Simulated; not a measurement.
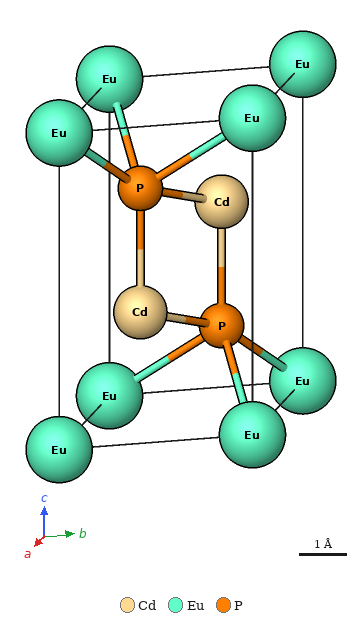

Fig. 1: The input geometry (ball-and-stick view of the cell of the calculation, seen slightly off an axis). An atom can appear more than once, as a periodic image.

# Run report: EuCd₂P₂, geometry relaxation (part 1 of 2)

System: EuCd₂P₂ (5 atoms in the cell).
Method: DFT PBE+U, scalar-relativistic, plane waves, PAW, Ueff = 6 eV on Eu f, spin-polarised.

The structure derives from a Materials Project entry. It belongs to a series of runs on one base structure; here: volume 23.465 Å³/atom. Figures and captions count atoms from 1; the log counts them from 0 in places.

### Input file
```yaml
crystal:
  lattice:
    - [4.3520391055, 0.0, 0.0]
    - [-2.1760195528, 3.7689764237, 0.0]
    - [0.0, 0.0, 7.1528500913]
  atoms:
    - { symbol: Cd, position: [0.6666666667, 0.3333333333, 0.36159118] }
    - { symbol: Cd, position: [0.3333333333, 0.6666666667, 0.63840882] }
    - { symbol: Eu, position: [0.0, 0.0, 0.0], spin: 7.57 }
    - { symbol: P, position: [0.6666666667, 0.3333333333, 0.75297234] }
    - { symbol: P, position: [0.3333333333, 0.6666666667, 0.24702766] }
basis:
  ecutwfc: 420
  ecutrho_ratio: 4
kpoints:
  mp_grid: { grid: [6, 6, 4] }
hamiltonian:
  xc: pbe
  hubbard:
    sites:
      - { species: Eu, l: f, u_eff: 6.0, starting_ns: start.occupation_matrices }
    ns_hold: { iters: 6 }
scf:
  occupations: { method: gaussian, width: 0.05 }
  lower_state_search: "off"
output:
  forces: true
  stress: true
  eigenvalues: true
  populations: true
magnetization:
  spin_polarized: true
relax:
  f_tol: 0.01
  max_steps: 40
  cell: { stress_tol: 0.1, fix: [volume] }
```

Machine: 4 threads of Arm Neoverse V2, 24 GiB of memory available, shared host.

Launch command:
```bash
dft run input.yaml --threads 4 --pin off --max-ram 7168MiB --backend cpu --events-out ev --progress --plain --runs-dir out
```

### What the program printed
```
Cd: projections on atomic orbitals take those of the free atom [Ar 3d10] 4s2 4p6 4d10 5s2, of charge +0.00 (hamiltonian.pseudopotentials.projection_atoms); the dataset's partial waves leave at most 1.3e-5 of an orbital's norm unspanned inside its sphere
Eu: projections on atomic orbitals take those of the free atom [Kr 4d10] 4f7 5s2 5p6 5d0 6s2, of charge +0.00 (hamiltonian.pseudopotentials.projection_atoms); the dataset's partial waves leave at most 1.0e-3 of an orbital's norm unspanned inside its sphere
P: projections on atomic orbitals take those of the free atom [Ne] 3s2 3p3, of charge +0.00 (hamiltonian.pseudopotentials.projection_atoms); the dataset's partial waves leave at most 1.0e-7 of an orbital's norm unspanned inside its sphere
hamiltonian.hubbard.sites[].starting_ns: atoms 2 take their starting occupation matrices from start.occupation_matrices, whose run converged (SHA-256 )
Engine: dft, aarch64-unknown-linux-gnu
Pseudopotentials: kind: paw
Pseudopotential: Cd, paw, valence charge 20, recommended cutoff 420 eV (normal), Cd.paw
Pseudopotential: Eu, paw, valence charge 17, recommended cutoff 420 eV (normal), Eu.paw
Pseudopotential: P, paw, valence charge 5, recommended cutoff 420 eV (normal), P.paw
Functional definition: PBE
  parameter kappa = 0.804
  parameter beta = 0.06672455060314922
  exchange = pbe_x(kappa = kappa, mu = beta*pi^2/3)
  correlation = pbe_c(beta = beta)
Crystal: 5 atoms, lattice volume = 117.326 Å³
Basis set: ecut = 420 eV, 2297 PW (Γ), exchange–correlation on 60×60×96 points (8 copies of the dense FFT grid, shifted against one another)
Bands: 45, of which v1, the nominal top of the filled ones, is band 34 counted from 1 (33 counted from 0)
Symmetry: 12 space group operations
Space group: P-3m1 (ITA 164), of the structure as read, at distance tolerance 4.9e-5 Å
Magnetic group: BNS 164.85 (UNI 1315), of the structure as read, at distance tolerance 4.9e-5 Å
k-points: 24 of 144
Non-local potential: Cd, projectors of the file, l = 0: 3, l = 1: 2, l = 2: 2, l = 3: 1
Non-local potential: Eu, projectors of the file, l = 0: 3, l = 1: 2, l = 2: 2, l = 3: 3
Non-local potential: P, projectors of the file, l = 0: 2, l = 1: 2, l = 2: 2
PAW form: soft (Blöchl's): semilocal exchange-correlation on the pseudo side does not see the compensation charge
PAW one-centre angular grid: Cd, 590 points (default); XC on 64 Gauss nodes
PAW one-centre angular grid: Eu, 590 points (default); XC on 64 Gauss nodes
PAW one-centre angular grid: P, 110 points (default); XC on 64 Gauss nodes
Initial density: superposition of atomic densities (chi_scale 0.1, normalization cell)
Starting moments: Σ|m| = 7.57 μB on 1 of 5 sites
Initial wavefunctions: pseudopotential atomic-orbital guess
Functional: x = pbe(κ = 0.804, μ = 0.2195149727645171), c = pbe(β = 0.06672455060314922)
SCF iter   1: F=—  HF=-26789.630173 eV  |F-HF|=—  |Δ(HF+E_count)|=         —  Δρ=1.81e-1 (↑1.81e-1 ↓1.36e-1)  dr2=1.01e1  dr2_m=2.65e1  M=7.000 μB ∫|m|=7.609 μB  β_m=1.00  ethr=3.10e-3  ⟨swp⟩=7.1  Hψ=8103  notcnv=0
preconditioner: auto → Resta (q_TF=auto, 2.485 Å⁻¹)  ε∞=5.8  [insulator: Δε(μ)=0.718 eV  Ē_g=10.999 eV  σ=0.050 eV  W_gap=1.00  n_scr=34 (ndim 8)  ℏωp=24.0 eV  f_vac=0.011  D(μ)=0.00/eV (n_scr^D=0)  ε∞_Penn≈5.8]
spin=Collinear: Resta preconditioning applied to the charge; magnetization (m = ρ↑ − ρ↓) channel mixes plain (no charge-response kernel on spin).
SCF iter   2: F=—  HF=-26782.776414 eV  |F-HF|=—  |Δ(HF+E_count)|=    6.85e0  Δρ=3.52e-2 (↑3.52e-2 ↓1.85e-2)  dr2=3.38e0  dr2_m=5.33e-1  M=7.000 μB ∫|m|=7.316 μB  β_m=1.00  ethr=3.10e-3  ⟨swp⟩=3.2  Hψ=5023  notcnv=0  defer=194
SCF iter   3: F=—  HF=-26784.142855 eV  |F-HF|=—  |Δ(HF+E_count)|=    1.37e0  Δρ=7.55e-3 (↑7.55e-3 ↓6.25e-3)  dr2=2.34e-1  dr2_m=3.24e-3  M=7.000 μB ∫|m|=7.208 μB  β_m=1.00  ethr=3.10e-3  ⟨swp⟩=3.8  Hψ=4286  notcnv=0  defer=192
SCF iter   4: F=—  HF=-26786.903078 eV  |F-HF|=—  |Δ(HF+E_count)|=    2.76e0  Δρ=4.06e-3 (↑3.44e-3 ↓4.06e-3)  dr2=6.35e-2  dr2_m=1.98e-3  M=7.000 μB ∫|m|=7.192 μB  β_m=1.00  ethr=3.49e-4  ⟨swp⟩=3.4  Hψ=4494  notcnv=0  defer=182
SCF iter   5: F=—  HF=-26788.464029 eV  |F-HF|=—  |Δ(HF+E_count)|=    1.56e0  Δρ=3.38e-3 (↑3.38e-3 ↓2.10e-3)  dr2=1.02e-2  dr2_m=6.89e-3  M=7.000 μB ∫|m|=7.169 μB  β_m=0.30  ethr=9.48e-5  ⟨swp⟩=2.7  Hψ=3787  notcnv=0  defer=182
Mixer restart at iter 5: flushing history
spin-set hold released at iteration 5 (site moments contracting): the magnetisation degrees of freedom join the quasi-Newton model from the next iteration; the mixer history was flushed
SCF iter   6: F=—  HF=-26789.010123 eV  |F-HF|=—  |Δ(HF+E_count)|=   5.46e-1  Δρ=2.59e-3 (↑1.95e-3 ↓2.59e-3)  dr2=4.76e-3  dr2_m=4.89e-3  M=7.000 μB ∫|m|=7.170 μB  β_m=0.65  ethr=1.52e-5  ⟨swp⟩=2.1  Hψ=3810  notcnv=0  defer=182
SCF iter   7: F=—  HF=-26789.660993 eV  |F-HF|=—  |Δ(HF+E_count)|=   6.51e-1  Δρ=5.19e-3 (↑5.19e-3 ↓8.24e-4)  dr2=1.99e-2  dr2_m=9.39e-3  M=7.000 μB ∫|m|=7.154 μB  β_m=0.65  ethr=7.10e-6  ⟨swp⟩=3.1  Hψ=4857  notcnv=0  defer=182
Mixer restart at iter 7: flushing history
SCF iter   8: F=—  HF=-26789.651311 eV  |F-HF|=—  |Δ(HF+E_count)|=         —  Δρ=8.61e-4 (↑8.61e-4 ↓7.01e-4)  dr2=2.80e-4  dr2_m=6.22e-4  M=7.000 μB ∫|m|=7.164 μB  β_m=0.65  ethr=7.10e-6  ⟨swp⟩=2.4  Hψ=3877  notcnv=0  defer=182
SCF iter   9: F=—  HF=-26789.651984 eV  |F-HF|=—  |Δ(HF+E_count)|=   6.72e-4  Δρ=4.53e-4 (↑4.53e-4 ↓3.00e-4)  dr2=1.38e-4  dr2_m=1.38e-4  M=7.000 μB ∫|m|=7.165 μB  β_m=0.82  ethr=4.18e-7  ⟨swp⟩=2.0  Hψ=3164  notcnv=0  defer=182
SCF iter  10: F=—  HF=-26789.652208 eV  |F-HF|=—  |Δ(HF+E_count)|=   2.25e-4  Δρ=1.87e-4 (↑1.87e-4 ↓4.79e-5)  dr2=5.48e-5  dr2_m=8.72e-6  M=7.000 μB ∫|m|=7.166 μB  β_m=0.66  ethr=2.06e-7  ⟨swp⟩=2.0  Hψ=3210  notcnv=0  defer=182
SCF iter  11: F=—  HF=-26789.652204 eV  |F-HF|=—  |Δ(HF+E_count)|=   4.59e-6  Δρ=3.87e-5 (↑3.62e-5 ↓3.87e-5)  dr2=1.33e-5  dr2_m=7.95e-8  M=7.000 μB ∫|m|=7.166 μB  β_m=0.83  ethr=8.18e-8  ⟨swp⟩=2.0  Hψ=2988  notcnv=0  defer=182
SCF iter  12: F=—  HF=-26789.652223 eV  |F-HF|=—  |Δ(HF+E_count)|=   1.92e-5  Δρ=9.99e-6 (↑9.96e-6 ↓9.99e-6)  dr2=7.00e-7  dr2_m=1.19e-9  M=7.000 μB ∫|m|=7.166 μB  β_m=0.81  ethr=1.98e-8  ⟨swp⟩=2.0  Hψ=3049  notcnv=0  defer=182
SCF iter  13: F=-26789.652223 eV  HF=-26789.652223 eV  |F-HF|=4.01e-8  |Δ(HF+E_count)|=   7.10e-7  Δρ=3.85e-6 (↑3.85e-6 ↓3.73e-6)  dr2=6.85e-8  dr2_m=1.30e-9  M=7.000 μB ∫|m|=7.166 μB  ethr=1.49e-10  ⟨swp⟩=15.1  Hψ=13647  notcnv=0
SCF 1 converged in 13 iterations: F = -26789.652223 eV  dr2 = 6.85e-8
  greatest PAW one-centre occupation: 1.000 electrons in one spin orbital (limit 2), on the Cd atom at site 1 (counted from 0), in its partial waves of l = 0
relax step   1: F+E_penalty+E_count = -26789.65222346 eV  Δ(F+E_penalty+E_count) = +0.000e0 eV  max|allowed force component| = 3.238e-2 eV/Å  Δτ_max = 0.0000 Å  P = +0.747 GPa  Ω = 117.326 Å³  fix = [volume]  reactions: volume +0.747 GPa  (13 SCF iters, dr2 threshold 1.00e-7 eV, accepted)
Basis set: ecut = 420 eV, 2309 PW (Γ), exchange–correlation on 60×60×96 points (8 copies of the dense FFT grid, shifted against one another)
Initial density: handed on by an earlier stage of this run
Starting moments: Σ|m| = 7.57 μB on 1 of 5 sites; this step starts from the density that it was given
Initial wavefunctions: those handed on with the density
iter 1 solved again at ethr=1.95e-6 eV; its pass at ethr=3.10e-3 eV (dr2=1.31e-3 eV) is discarded
SCF iter   1: F=—  HF=-26789.652601 eV  |F-HF|=—  |Δ(HF+E_count)|=         —  Δρ=5.17e-4 (↑5.17e-4 ↓4.38e-4)  dr2=1.39e-3  dr2_m=1.69e-4  M=7.000 μB ∫|m|=7.166 μB  β_m=0.30  ethr=1.95e-6  ⟨swp⟩=3.0  Hψ=11446  notcnv=0
preconditioner: auto → Resta (q_TF=auto, 2.485 Å⁻¹)  ε∞=4.8  [insulator: Δε(μ)=0.418 eV  Ē_g=12.282 eV  σ=0.050 eV  W_gap=1.00  n_scr=34 (ndim 8)  ℏωp=24.0 eV  f_vac=0.027  D(μ)=0.00/eV (n_scr^D=0)  ε∞_Penn≈4.8]
spin=Collinear: Resta preconditioning applied to the charge; magnetization (m = ρ↑ − ρ↓) channel mixes plain (no charge-response kernel on spin).
SCF iter   2: F=—  HF=-26789.652485 eV  |F-HF|=—  |Δ(HF+E_count)|=   1.16e-4  Δρ=3.68e-4 (↑3.68e-4 ↓3.18e-4)  dr2=5.53e-4  dr2_m=9.01e-5  M=7.000 μB ∫|m|=7.166 μB  β_m=0.59  ethr=1.95e-6  ⟨swp⟩=1.2  Hψ=2176  notcnv=0
SCF iter   3: F=—  HF=-26789.652432 eV  |F-HF|=—  |Δ(HF+E_count)|=   5.31e-5  Δρ=5.92e-5 (↑5.92e-5 ↓5.56e-5)  dr2=1.35e-5  dr2_m=1.53e-6  M=7.000 μB ∫|m|=7.167 μB  β_m=0.75  ethr=8.25e-7  ⟨swp⟩=2.0  Hψ=3397  notcnv=0
SCF iter   4: F=—  HF=-26789.652436 eV  |F-HF|=—  |Δ(HF+E_count)|=   4.17e-6  Δρ=2.67e-5 (↑2.67e-5 ↓1.30e-5)  dr2=1.70e-6  dr2_m=1.29e-7  M=7.000 μB ∫|m|=7.167 μB  β_m=0.69  ethr=2.02e-8  ⟨swp⟩=2.0  Hψ=3521  notcnv=0
SCF iter   5: F=—  HF=-26789.652436 eV  |F-HF|=—  |Δ(HF+E_count)|=   2.33e-7  Δρ=1.47e-5 (↑1.47e-5 ↓6.94e-6)  dr2=4.01e-7  dr2_m=5.43e-8  M=7.000 μB ∫|m|=7.167 μB  β_m=0.67  ethr=2.54e-9  ⟨swp⟩=2.4  Hψ=3195  notcnv=0
SCF iter   6: F=—  HF=-26789.652436 eV  |F-HF|=—  |Δ(HF+E_count)|=   4.14e-8  Δρ=4.20e-6 (↑4.20e-6 ↓3.89e-6)  dr2=6.76e-8  dr2_m=4.21e-9  M=7.000 μB ∫|m|=7.167 μB  β_m=0.72  ethr=5.98e-10  ⟨swp⟩=2.4  Hψ=3361  notcnv=0
SCF iter   7: F=—  HF=-26789.652436 eV  |F-HF|=—  |Δ(HF+E_count)|=   2.60e-8  Δρ=1.23e-6 (↑1.15e-6 ↓1.23e-6)  dr2=6.09e-9  dr2_m=3.51e-10  M=7.000 μB ∫|m|=7.167 μB  β_m=0.72  ethr=9.78e-11  ⟨swp⟩=6.7  Hψ=8890  notcnv=0
Mixer restart at iter 7: flushing history
SCF iter   8: F=—  HF=-26789.652436 eV  |F-HF|=—  |Δ(HF+E_count)|=         —  Δρ=1.07e-6 (↑9.44e-7 ↓1.07e-6)  dr2=4.13e-9  dr2_m=1.09e-10  M=7.000 μB ∫|m|=7.167 μB  β_m=0.72  ethr=9.09e-12  ⟨swp⟩=1.2  Hψ=2170  notcnv=0
SCF iter   9: F=-26789.652436 eV  HF=-26789.652436 eV  |F-HF|=2.04e-8  |Δ(HF+E_count)|=   2.30e-7  Δρ=1.07e-6 (↑1.07e-6 ↓4.59e-7)  dr2=2.25e-9  dr2_m=2.83e-10  M=7.000 μB ∫|m|=7.167 μB  ethr=6.17e-12  ⟨swp⟩=3.2  Hψ=5294  notcnv=0
SCF 2 converged in 9 iterations: F = -26789.652436 eV  dr2 = 2.25e-9
relax step   2: F+E_penalty+E_count = -26789.65243644 eV  Δ(F+E_penalty+E_count) = -2.130e-4 eV  max|allowed force component| = 3.283e-2 eV/Å  Δτ_max = 0.0116 Å  P = +0.844 GPa  Ω = 117.326 Å³  energy of the carried Pulay correction = +4.655e-17 eV  fix = [volume]  reactions: volume +0.844 GPa  (9 SCF iters, dr2 threshold 6.55e-8 eV, accepted)
iter 1 solved again at ethr=3.88e-7 eV; its pass at ethr=3.10e-3 eV (dr2=2.60e-4 eV) is discarded
SCF iter   1: F=—  HF=-26789.652726 eV  |F-HF|=—  |Δ(HF+E_count)|=         —  Δρ=1.79e-4 (↑1.79e-4 ↓1.54e-4)  dr2=2.71e-4  dr2_m=1.63e-5  M=7.000 μB ∫|m|=7.167 μB  β_m=0.30  ethr=3.88e-7  ⟨swp⟩=3.1  Hψ=10976  notcnv=0
preconditioner: auto → Resta (q_TF=auto, 2.485 Å⁻¹)  ε∞=4.8  [insulator: Δε(μ)=0.424 eV  Ē_g=12.273 eV  σ=0.050 eV  W_gap=1.00  n_scr=34 (ndim 8)  ℏωp=24.0 eV  f_vac=0.027  D(μ)=0.00/eV (n_scr^D=0)  ε∞_Penn≈4.8]
spin=Collinear: Resta preconditioning applied to the charge; magnetization (m = ρ↑ − ρ↓) channel mixes plain (no charge-response kernel on spin).
SCF iter   2: F=—  HF=-26789.652697 eV  |F-HF|=—  |Δ(HF+E_count)|=   2.90e-5  Δρ=1.26e-4 (↑1.26e-4 ↓1.10e-4)  dr2=1.04e-4  dr2_m=8.67e-6  M=7.000 μB ∫|m|=7.167 μB  β_m=0.57  ethr=3.88e-7  ⟨swp⟩=1.1  Hψ=2164  notcnv=0
SCF iter   3: F=—  HF=-26789.652671 eV  |F-HF|=—  |Δ(HF+E_count)|=   2.56e-5  Δρ=2.41e-5 (↑2.41e-5 ↓2.30e-5)  dr2=2.30e-6  dr2_m=2.15e-7  M=7.000 μB ∫|m|=7.166 μB  β_m=0.75  ethr=1.56e-7  ⟨swp⟩=2.0  Hψ=2567  notcnv=0
SCF iter   4: F=—  HF=-26789.652681 eV  |F-HF|=—  |Δ(HF+E_count)|=   1.02e-5  Δρ=1.18e-5 (↑1.18e-5 ↓5.29e-6)  dr2=2.97e-7  dr2_m=2.57e-8  M=7.000 μB ∫|m|=7.166 μB  β_m=0.66  ethr=3.43e-9  ⟨swp⟩=2.0  Hψ=3553  notcnv=0
SCF iter   5: F=—  HF=-26789.652681 eV  |F-HF|=—  |Δ(HF+E_count)|=   6.98e-8  Δρ=5.51e-6 (↑5.51e-6 ↓2.81e-6)  dr2=5.93e-8  dr2_m=7.81e-9  M=7.000 μB ∫|m|=7.166 μB  β_m=0.66  ethr=4.43e-10  ⟨swp⟩=2.4  Hψ=3187  notcnv=0
SCF iter   6: F=—  HF=-26789.652681 eV  |F-HF|=—  |Δ(HF+E_count)|=   8.19e-9  Δρ=1.60e-6 (↑1.60e-6 ↓1.53e-6)  dr2=1.01e-8  dr2_m=6.23e-10  M=7.000 μB ∫|m|=7.166 μB  β_m=0.74  ethr=8.85e-11  ⟨swp⟩=2.5  Hψ=3403  notcnv=0
SCF iter   7: F=-26789.652681 eV  HF=-26789.652681 eV  |F-HF|=4.51e-10  |Δ(HF+E_count)|=   4.42e-9  Δρ=5.06e-7 (↑4.91e-7 ↓5.06e-7)  dr2=1.10e-9  dr2_m=3.13e-11  M=7.000 μB ∫|m|=7.166 μB  ethr=1.50e-11  ⟨swp⟩=4.7  Hψ=8700  notcnv=0
SCF 3 converged in 7 iterations: F = -26789.652681 eV  dr2 = 1.10e-9
relax step   3: F+E_penalty+E_count = -26789.65268104 eV  Δ(F+E_penalty+E_count) = -2.446e-4 eV  max|allowed force component| = 3.655e-4 eV/Å  Δτ_max = 0.0048 Å  P = +0.805 GPa  Ω = 117.326 Å³  energy of the carried Pulay correction = +3.104e-17 eV  fix = [volume]  reactions: volume +0.805 GPa  (7 SCF iters, dr2 threshold 6.74e-8 eV, accepted)
Initial wavefunctions: pseudopotential atomic-orbital guess (no wavefunctions were taken with the density)
iter 1 solved again at ethr=2.19e-7 eV; its pass at ethr=3.10e-3 eV (dr2=1.47e-4 eV) is discarded
```

Run time: the PBE+U fixed-volume relaxation behind this (5 atoms in its input) took 24 s of wall time on 4 threads of Arm Neoverse V2. The machine was shared, so the time is rough. The program was a development build.
